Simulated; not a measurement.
## Electronic structure of TlI in real space

Input file:

```
crystal:
  lattice:
    - [4.24328822549, 0.0, 0.0]
    - [0.0, 4.24328822549, 0.0]
    - [0.0, 0.0, 4.24328822549]
  atoms:
    - { symbol: Tl, position: [0.0, 0.0, 0.0] }
    - { symbol: I, position: [0.5, 0.5, 0.5] }
kpoints:
  mp_grid: { grid: [6, 6, 6] }
scf:
  occupations: { method: fixed }
hamiltonian:
  xc: r2scan
  pseudopotentials: { kind: paw }
relax:
  f_tol: 0.002
  max_steps: 80
  cell: { p_target: 10 }
output:
  forces: true
  stress: true
  write_density: true
  write_potential: true
  elf: true
  volumetric_format: npy
```

Command:

```sh
dft run input.yaml --threads 1 --pin off --max-ram 3072MiB --backend cpu --events-out ev --progress --plain --runs-dir out
```

Below, planes, directions and counts refer to the conventional cell (a = 3.89 Å, b = 3.89 Å, c = 3.89 Å, α = 90.00°, β = 90.00°, γ = 90.00°).

The fields are those of the run's last geometry, not of the input's.

Space group Pm-3m; computed pressure about 10 GPa in this cell.

The calculation used DFT, r2SCAN, PAW with the program's default frozen-core files, scalar-relativistic; relaxation of cell and atoms.

The density is the valence pseudo-density of a PAW calculation; it isn't the true density close to the nuclei.

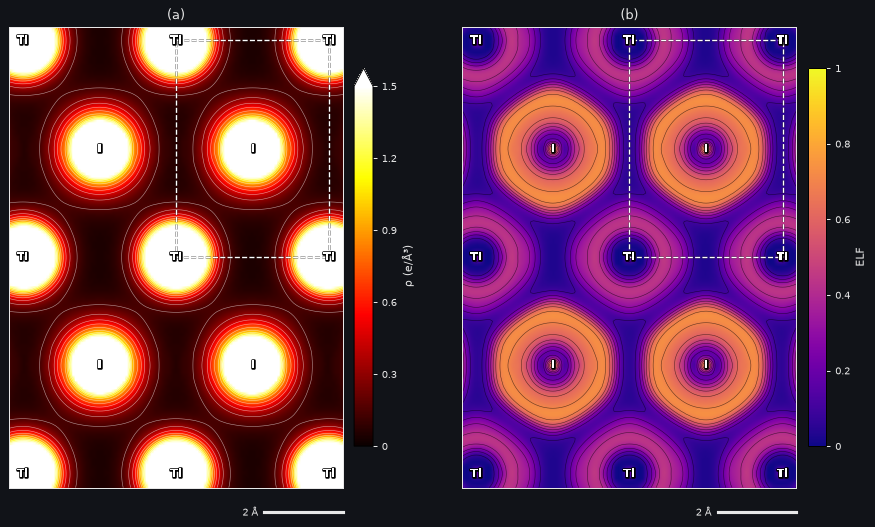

Figure 1. (a) valence pseudo-density; (b) electron localisation function on the (110) plane of the conventional cell.

> What do the fields say about this system?

- The plane passes through Tl and I nuclei.
- Tl–I (3.37 Å): the density is about 0.14 e/Å³ at the midpoint; the ELF is about 0.20 at the midpoint.
- Between the atoms the lowest density in this plane is 0.04 e/Å³.

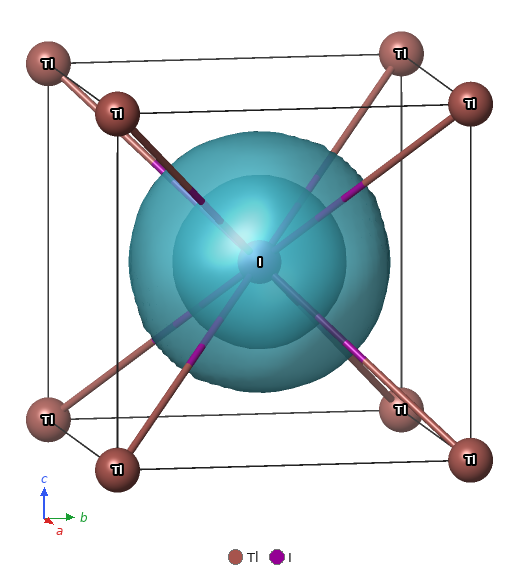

Figure 2. Isosurface of the ELF at 0.65 (cyan), seen slightly off an axis. Core shells and regions of very low density are left out. Sticks mark near contacts.

> Identify the bonds, lone pairs and shells in this picture.

The ELF exceeds this value in one region wrapped around I (its valence shell), counted in one cell of 2 atoms. Regions shared between cells count once.

> Does the calculation give a band gap?

It is gapped, with a Kohn–Sham gap of 0.71 eV on the k-point mesh (the band edges may lie off the mesh, which would make the gap smaller).

The r2SCAN relaxation behind this (2 atoms in its input) took 25 s of wall time on one thread of Arm Neoverse V1, with a peak memory of 0.49 GiB. The host was shared, and the program was a development build.
